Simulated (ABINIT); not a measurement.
# Beyond one shot: NaHO (P2_1/m), part 3 of 3

How far does self-consistency move the gap of NaHO (P2_1/m)?

ABINIT 10.8.3; LDA and many-body steps on it, plane waves. Known limits of the many-body steps: not at the basis limit; coarse k mesh.

So far. Step 10 (evGW, cycle 1): Against G0W0 in ABINIT (4×4×2 mesh, 90 bands, screening to 130.6 eV, Godby-Needs plasmon pole), the gap moves by +1.219 eV. Step 13 (evGW, cycle 2): Against the cycle before, the gap moves by +0.105 eV.

## (14) Screening, 4×4×2 mesh, 90 bands, screening to 130.6 eV

This step: RPA screening on LDA, plane waves, norm-conserving pseudopotentials.

run.abi

```
acell 3*1.0 Angstrom
rprim 
  3.377892849400 0.000000000000 0.000000000000
  0.000000000000 3.372063600000 0.000000000000
  -1.555168605400 0.000000000000 5.386956247000
ntypat 3
znucl 11 1 8
natom 6
typat 1 1 2 2 3 3
xred 
  0.667027160000 0.250000000000 0.818371550000
  0.332972840000 0.750000000000 0.181628450000
  0.959471820000 0.250000000000 0.419055050000
  0.040528180000 0.750000000000 0.580944950000
  0.146226840000 0.750000000000 0.759474810000
  0.853773160000 0.250000000000 0.240525190000
pp_dirpath "pseudos"
pseudos "Na.upf, H.upf, O.upf"
ecut 38
ngkpt 4 4 2
nshiftk 1
shiftk 0 0 0
kptopt 1
chksymbreak 0
istwfk *1
occopt 1
irdwfk 1
optdriver 3
nband 90
ecuteps 4.8
inclvkb 2
awtr 1
symchi 1
gwcalctyp 10
mbpt_sciss 4.622 eV
nqptdm 1
qptdm 
  0 0 0
indata_prefix "in"
outdata_prefix "out"
tmpdata_prefix "tmp"
```

Started as:

```bash
$ OMP_NUM_THREADS=1 mpirun -n 8 abinit run.abi > log
```

Numbers of over 12 decimals in the logs are rounded to 6 here.

What it wrote:

```text
.Version 10.8.3 of ABINIT. v10.8.2 released Aug 2026.

 Symmetries : space group P2_1/m (# 11); Bravais mP (primitive monocl.)
[... echo of the input left out ...]
== DATASET  1 ==================================================================
-   mpi_nproc: 8, omp_nthreads: 1 (-1 if OMP is not activated)

--- !DatasetInfo
iteration_state: {dtset: 1, }
dimensions: {natom: 6, nkpt: 18, mband: 90, nsppol: 1, nspinor: 1, nspden: 1, mpw: 4656, }
cutoff_energies: {ecut:  38.0, pawecutdg:  -1.0, }
[...]
[... chi0 elements left out ...]
 For q-point:  0.000010 0.000020 0.000030
  dielectric constant =   1.9622
  dielectric constant without local fields =   2.1030

  Average fulfillment of the sum rule on Im[epsilon] for q-point    1 :     54.14  [%]
[... wings left out ...]
== END DATASET(S) ==============================================================
================================================================================

 -outvars: echo values of variables after computation  --------
           etotal      0.0000000000E+00
            nband          90
             nkpt          18
          spgroup          11
 [... the other variables as echoed above ...]

 Calculation completed.
```

Elapsed: 23 s, on 8 MPI ranks of Arm Neoverse N1, shared host; peak memory 2.3 GiB.

This step gave:

```
ε∞ with local fields, on this mesh, along the program's q direction : 1.962
the same without local fields                                       : 2.103
plasma frequency                                                    : 26.82 eV
plane waves in the screening matrix                                 : 201
```

This screening uses the functional's bands under a rigid shift, the mean opening of the cycle before.

## (15) Screening, 4×4×2 mesh, 90 bands, screening to 130.6 eV

This step: RPA screening on LDA from quasiparticle energies, plane waves, norm-conserving pseudopotentials.

run.abi, as its differences from that of step 14:

```diff
@@ -33,7 +33,23 @@
 symchi 1
+irdqps 1
 gwcalctyp 10
-mbpt_sciss 4.622 eV
-nqptdm 1
+nqptdm 17
 qptdm 
-  0 0 0
+  0.2500000000 0.0000000000 0.0000000000
+  0.5000000000 0.0000000000 0.0000000000
+  0.0000000000 0.2500000000 0.0000000000
+  0.2500000000 0.2500000000 0.0000000000
+  0.5000000000 0.2500000000 0.0000000000
+  0.0000000000 0.5000000000 0.0000000000
+  0.2500000000 0.5000000000 0.0000000000
+  0.5000000000 0.5000000000 0.0000000000
+  0.0000000000 0.0000000000 0.5000000000
+  0.2500000000 0.0000000000 0.5000000000
+  0.5000000000 0.0000000000 0.5000000000
+  0.0000000000 0.2500000000 0.5000000000
+  0.2500000000 0.2500000000 0.5000000000
+  0.5000000000 0.2500000000 0.5000000000
+  0.0000000000 0.5000000000 0.5000000000
+  0.2500000000 0.5000000000 0.5000000000
+  0.5000000000 0.5000000000 0.5000000000
 indata_prefix "in"
```

mrgscr.stdin

```
2
merged
q0_SCR
out_SCR
1
```

Started as:

```bash
$ OMP_NUM_THREADS=1 mpirun -n 8 abinit run.abi > log; mrgscr < mrgscr.stdin
```

What it wrote:

```text
.Version 10.8.3 of ABINIT. v10.8.2 released Aug 2026.

 Symmetries : space group P2_1/m (# 11); Bravais mP (primitive monocl.)
[... echo of the input left out ...]
== DATASET  1 ==================================================================
-   mpi_nproc: 8, omp_nthreads: 1 (-1 if OMP is not activated)

--- !DatasetInfo
iteration_state: {dtset: 1, }
dimensions: {natom: 6, nkpt: 18, mband: 90, nsppol: 1, nspinor: 1, nspden: 1, mpw: 4656, }
cutoff_energies: {ecut:  38.0, pawecutdg:  -1.0, }
[...]
q-point number  1        q = ( 0.250000, 0.000000, 0.000000) [r.l.u.]
--------------------------------------------------------------------------------
[... chi0 elements left out ...]
  Average fulfillment of the sum rule on Im[epsilon] for q-point    2 :     60.81  [%]

--------------------------------------------------------------------------------
  q-point number  2        q = ( 0.500000, 0.000000, 0.000000) [r.l.u.]
--------------------------------------------------------------------------------
[... chi0 elements left out ...]
  Average fulfillment of the sum rule on Im[epsilon] for q-point    3 :     55.13  [%]

 [... 15 further q-points ...]
```

Wall time 1.7 min (8 MPI ranks); peak memory 2 GiB; 14 min of CPU time.

This step gave:

```
plasma frequency                    : 26.82 eV
plane waves in the screening matrix : 201
```

This screening reads the quasiparticle levels of the cycle before.

## (16) evGW, cycle 3

This step: evGW on LDA, plane waves, norm-conserving pseudopotentials.

run.abi, as its differences from that of step 15:

```diff
@@ -27,12 +27,10 @@
 irdwfk 1
-optdriver 3
+optdriver 4
 nband 90
-ecuteps 4.8
-inclvkb 2
-awtr 1
-symchi 1
-irdqps 1
 gwcalctyp 10
-nqptdm 17
-qptdm 
+ecutsigx 38
+symsigma 1
+nkptgw 18
+kptgw 
+  0.0000000000 0.0000000000 0.0000000000
   0.2500000000 0.0000000000 0.0000000000
@@ -54,2 +52,25 @@
   0.5000000000 0.5000000000 0.5000000000
+bdgw 
+  11 20
+  11 20
+  11 20
+  11 20
+  11 20
+  11 20
+  11 20
+  11 20
+  11 20
+  11 20
+  11 20
+  11 20
+  11 20
+  11 20
+  11 20
+  11 20
+  11 20
+  11 20
+ecuteps 4.8
+irdscr 1
+ppmodel 1
+irdqps 1
 indata_prefix "in"
```

Started as:

```bash
$ OMP_NUM_THREADS=1 mpirun -n 8 abinit run.abi > log
```

What it wrote:

```text
.Version 10.8.3 of ABINIT. v10.8.2 released Aug 2026.

 Symmetries : space group P2_1/m (# 11); Bravais mP (primitive monocl.)
[... echo of the input left out ...]
== DATASET  1 ==================================================================
-   mpi_nproc: 8, omp_nthreads: 1 (-1 if OMP is not activated)

--- !DatasetInfo
iteration_state: {dtset: 1, }
dimensions: {natom: 6, nkpt: 18, mband: 90, nsppol: 1, nspinor: 1, nspden: 1, mpw: 4656, }
cutoff_energies: {ecut:  38.0, pawecutdg:  -1.0, }
[...]
.  kptgw no:  3; Maximum DeltaE = (  -0.009  -0.000) for band index:  1
[...]
.  kptgw no: 17; Maximum DeltaE = (  -0.008  -0.000) for band index:  1
.  kptgw no: 18; Maximum DeltaE = (  -0.008   0.000) for band index:  1

== END DATASET(S) ==============================================================
================================================================================

 -outvars: echo values of variables after computation  --------
           etotal      0.0000000000E+00
            nband          90
             nkpt          18
          spgroup          11
 [... the other variables as echoed above ...]

 Calculation completed.
```

Elapsed: 3.7 min, on 8 MPI ranks; peak memory 3.2 GiB.

Numbers from this step:

| Item | Value |
| --- | --- |
| quasiparticle gap on the mesh | 7.155 eV |
| gap of the density functional on the mesh | 2.933 eV |
| k of the valence top | 0, 0, 0 |
| k of the conduction bottom | 0, 0, 0 |
| least direct quasiparticle gap on the computed points | 7.155 eV |

Against the cycle before, the gap moves by +0.012 eV.

## (17) Screening, 4×4×2 mesh, 90 bands, screening to 130.6 eV

This step: RPA screening on LDA, plane waves, norm-conserving pseudopotentials.

run.abi

```
acell 3*1.0 Angstrom
rprim 
  3.377892849400 0.000000000000 0.000000000000
  0.000000000000 3.372063600000 0.000000000000
  -1.555168605400 0.000000000000 5.386956247000
ntypat 3
znucl 11 1 8
natom 6
typat 1 1 2 2 3 3
xred 
  0.667027160000 0.250000000000 0.818371550000
  0.332972840000 0.750000000000 0.181628450000
  0.959471820000 0.250000000000 0.419055050000
  0.040528180000 0.750000000000 0.580944950000
  0.146226840000 0.750000000000 0.759474810000
  0.853773160000 0.250000000000 0.240525190000
pp_dirpath "pseudos"
pseudos "Na.upf, H.upf, O.upf"
ecut 38
ngkpt 4 4 2
nshiftk 1
shiftk 0 0 0
kptopt 1
chksymbreak 0
istwfk *1
occopt 1
irdwfk 1
optdriver 3
nband 90
ecuteps 4.8
inclvkb 2
awtr 1
symchi 1
gwcalctyp 10
mbpt_sciss 4.635 eV
nqptdm 1
qptdm 
  0 0 0
indata_prefix "in"
outdata_prefix "out"
tmpdata_prefix "tmp"
```

What it wrote:

```text
.Version 10.8.3 of ABINIT. v10.8.2 released Aug 2026.

 Symmetries : space group P2_1/m (# 11); Bravais mP (primitive monocl.)
[... echo of the input left out ...]
== DATASET  1 ==================================================================
-   mpi_nproc: 8, omp_nthreads: 1 (-1 if OMP is not activated)

--- !DatasetInfo
iteration_state: {dtset: 1, }
dimensions: {natom: 6, nkpt: 18, mband: 90, nsppol: 1, nspinor: 1, nspden: 1, mpw: 4656, }
cutoff_energies: {ecut:  38.0, pawecutdg:  -1.0, }
[...]
[... chi0 elements left out ...]
 For q-point:  0.000010 0.000020 0.000030
  dielectric constant =   1.9615
  dielectric constant without local fields =   2.1021

  Average fulfillment of the sum rule on Im[epsilon] for q-point    1 :     54.16  [%]
[... wings left out ...]
== END DATASET(S) ==============================================================
================================================================================

 -outvars: echo values of variables after computation  --------
           etotal      0.0000000000E+00
            nband          90
             nkpt          18
          spgroup          11
 [... the other variables as echoed above ...]

 Calculation completed.
```

The job ended after 19 s (8 MPI ranks; peak memory 2.4 GiB).

Numbers from this step:

```yaml
eps_infinity_with_local_fields_on_this_mesh_along_the_program_s_q_direction: 1.962
the_same_without_local_fields: 2.102
plasma_frequency: 26.82 eV
plane_waves_in_the_screening_matrix: 201
```

This screening uses the functional's bands under a rigid shift, the mean opening of the cycle before.

## (18) Screening, 4×4×2 mesh, 90 bands, screening to 130.6 eV

This step: RPA screening on LDA from quasiparticle energies, plane waves, norm-conserving pseudopotentials.

run.abi, as its differences from that of step 17:

```diff
@@ -33,7 +33,23 @@
 symchi 1
+irdqps 1
 gwcalctyp 10
-mbpt_sciss 4.635 eV
-nqptdm 1
+nqptdm 17
 qptdm 
-  0 0 0
+  0.2500000000 0.0000000000 0.0000000000
+  0.5000000000 0.0000000000 0.0000000000
+  0.0000000000 0.2500000000 0.0000000000
+  0.2500000000 0.2500000000 0.0000000000
+  0.5000000000 0.2500000000 0.0000000000
+  0.0000000000 0.5000000000 0.0000000000
+  0.2500000000 0.5000000000 0.0000000000
+  0.5000000000 0.5000000000 0.0000000000
+  0.0000000000 0.0000000000 0.5000000000
+  0.2500000000 0.0000000000 0.5000000000
+  0.5000000000 0.0000000000 0.5000000000
+  0.0000000000 0.2500000000 0.5000000000
+  0.2500000000 0.2500000000 0.5000000000
+  0.5000000000 0.2500000000 0.5000000000
+  0.0000000000 0.5000000000 0.5000000000
+  0.2500000000 0.5000000000 0.5000000000
+  0.5000000000 0.5000000000 0.5000000000
 indata_prefix "in"
```

mrgscr.stdin is that of step 15.

Started as:

```bash
$ OMP_NUM_THREADS=1 mpirun -n 8 abinit run.abi > log; mrgscr < mrgscr.stdin
```

What it wrote:

```text
.Version 10.8.3 of ABINIT. v10.8.2 released Aug 2026.

 Symmetries : space group P2_1/m (# 11); Bravais mP (primitive monocl.)
[... echo of the input left out ...]
== DATASET  1 ==================================================================
-   mpi_nproc: 8, omp_nthreads: 1 (-1 if OMP is not activated)

--- !DatasetInfo
iteration_state: {dtset: 1, }
dimensions: {natom: 6, nkpt: 18, mband: 90, nsppol: 1, nspinor: 1, nspden: 1, mpw: 4656, }
cutoff_energies: {ecut:  38.0, pawecutdg:  -1.0, }
[...]
q-point number  1        q = ( 0.250000, 0.000000, 0.000000) [r.l.u.]
--------------------------------------------------------------------------------
[... chi0 elements left out ...]
  Average fulfillment of the sum rule on Im[epsilon] for q-point    2 :     60.83  [%]

--------------------------------------------------------------------------------
  q-point number  2        q = ( 0.500000, 0.000000, 0.000000) [r.l.u.]
--------------------------------------------------------------------------------
[... chi0 elements left out ...]
  Average fulfillment of the sum rule on Im[epsilon] for q-point    3 :     55.14  [%]

 [... 15 further q-points ...]
```

Wall time 90 s (8 MPI ranks); peak memory 2 GiB.

This step gave:

* plasma frequency: 26.82 eV
* plane waves in the screening matrix: 201

This screening reads the quasiparticle levels of the cycle before.

## (19) evGW, cycle 4

This step: evGW on LDA, plane waves, norm-conserving pseudopotentials.

run.abi, as its differences from that of step 18:

```diff
@@ -27,12 +27,10 @@
 irdwfk 1
-optdriver 3
+optdriver 4
 nband 90
-ecuteps 4.8
-inclvkb 2
-awtr 1
-symchi 1
-irdqps 1
 gwcalctyp 10
-nqptdm 17
-qptdm 
+ecutsigx 38
+symsigma 1
+nkptgw 18
+kptgw 
+  0.0000000000 0.0000000000 0.0000000000
   0.2500000000 0.0000000000 0.0000000000
@@ -54,2 +52,25 @@
   0.5000000000 0.5000000000 0.5000000000
+bdgw 
+  11 20
+  11 20
+  11 20
+  11 20
+  11 20
+  11 20
+  11 20
+  11 20
+  11 20
+  11 20
+  11 20
+  11 20
+  11 20
+  11 20
+  11 20
+  11 20
+  11 20
+  11 20
+ecuteps 4.8
+irdscr 1
+ppmodel 1
+irdqps 1
 indata_prefix "in"
```

Started as:

```bash
$ OMP_NUM_THREADS=1 mpirun -n 8 abinit run.abi > log
```

What it wrote:

```text
.Version 10.8.3 of ABINIT. v10.8.2 released Aug 2026.

 Symmetries : space group P2_1/m (# 11); Bravais mP (primitive monocl.)
[... echo of the input left out ...]
== DATASET  1 ==================================================================
-   mpi_nproc: 8, omp_nthreads: 1 (-1 if OMP is not activated)

--- !DatasetInfo
iteration_state: {dtset: 1, }
dimensions: {natom: 6, nkpt: 18, mband: 90, nsppol: 1, nspinor: 1, nspden: 1, mpw: 4656, }
cutoff_energies: {ecut:  38.0, pawecutdg:  -1.0, }
[...]
.  kptgw no:  3; Maximum DeltaE = (  -0.001  -0.000) for band index:  1
[...]
.  kptgw no: 17; Maximum DeltaE = (  -0.001   0.000) for band index:  3
.  kptgw no: 18; Maximum DeltaE = (  -0.001   0.000) for band index:  3

== END DATASET(S) ==============================================================
================================================================================

 -outvars: echo values of variables after computation  --------
           etotal      0.0000000000E+00
            nband          90
             nkpt          18
          spgroup          11
 [... the other variables as echoed above ...]

 Calculation completed.
```

It took 3.8 min on 8 MPI ranks; peak memory 3.2 GiB.

This step gave:

- quasiparticle gap on the mesh: 7.156 eV
- gap of the density functional on the mesh: 2.933 eV
- k of the valence top: 0, 0, 0
- k of the conduction bottom: 0, 0, 0
- least direct quasiparticle gap on the computed points: 7.156 eV

Against the cycle before, the gap moves by +0.001 eV.

## (20) The runs together

Times are wall times on 8 MPI ranks of Arm Neoverse N1, shared host, good to a factor of about two. A run's time includes the screening step that it read.

```
           run   mesh  bands  screening cutoff (eV)  DFT gap (eV)  gap on the mesh (eV)  direct (eV)  ε∞ used     time
          G0W0  4×4×2     90                  130.6         2.933                 5.819        5.819     2.39    2 min
evGW0, cycle 1  4×4×2     90                  130.6         2.933                 6.406        6.406     2.39  5.8 min
evGW0, cycle 2  4×4×2     90                  130.6         2.933                 6.274        6.274     2.39  5.5 min
evGW0, cycle 3  4×4×2     90                  130.6         2.933                 6.272        6.272     2.39  5.5 min
 evGW, cycle 1  4×4×2     90                  130.6         2.933                 7.038        7.038     2.02  5.5 min
 evGW, cycle 2  4×4×2     90                  130.6         2.933                 7.143        7.143     1.97  5.2 min
 evGW, cycle 3  4×4×2     90                  130.6         2.933                 7.155        7.155     1.96  5.8 min
 evGW, cycle 4  4×4×2     90                  130.6         2.933                 7.156        7.156     1.96  5.6 min
```

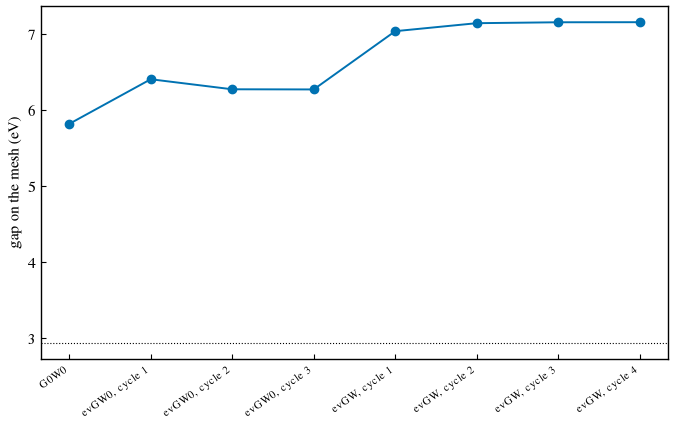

The gap through the cycles; the dotted line is the starting gap.

## (21) Summary of results

```json
{"G0W0": "5.819 eV", "evGW0, cycle 1": "6.406 eV", "evGW0, cycle 2": "6.274 eV", "evGW0, cycle 3": "6.272 eV", "evGW, cycle 1": "7.038 eV", "evGW, cycle 2": "7.143 eV", "evGW, cycle 3": "7.155 eV", "evGW, cycle 4": "7.156 eV", "known limits": "not at the basis limit; coarse k mesh"}
```

Only the bands that the input lists are updated; the others, empty or deep, keep the functional's energies or take a rigid shift. The evGW loop starts from the last levels of evGW0, so its cycles and time come on top of those. evGW0 ends at 6.27 eV, +0.45 eV from G0W0, after 3 cycles that took 11 min beside the first screening; the last moved the gap by 0.002 eV. evGW ends at 7.16 eV, +1.34 eV from G0W0, after 4 cycles that took 22 min beside the first screening; the last moved the gap by 0.001 eV. The first cycle of evGW0 takes the full correction, without the factor Z, so it overshoots the one-shot value. Bands and cutoff are finite, so the gap is not at the basis limit. The miss can reach some tenths of an eV and take either sign; the mesh is an error of its own. The 4×4×2 mesh is coarse for this cell, which bears on the long-range parts of exchange and screening. In the updated screening the q = 0 part is built from Kohn-Sham bands under a rigid shift, the other q from the quasiparticle levels.

[Paths, hosts, dates, memory and timing lines, banners, echoed tables and standing remarks are left out of the program output.]

[Logs are printed without paths, hosts, clocks, repeated set-up lines and the standing remarks that a program may print on its own settings, such as how far it seeks lower states.]

[Runs of the session that timed out or met a known fault of the program may be left out.]

[Hosts, paths, dates, database ids (printed as entryN), source tags and the programs' standing remarks are cut or masked in the printed files.]

[G0W0 gaps are taken among the corrected bands and points alone; a level outside them can change the order at an edge.]

[Where the unnamed code stands beside ABINIT at settings called matched, ABINIT's density can come from a denser mesh and the files from another edition; pairs whose starting gaps differed by over 0.03 eV were left out, so agreement reads better than it is.]
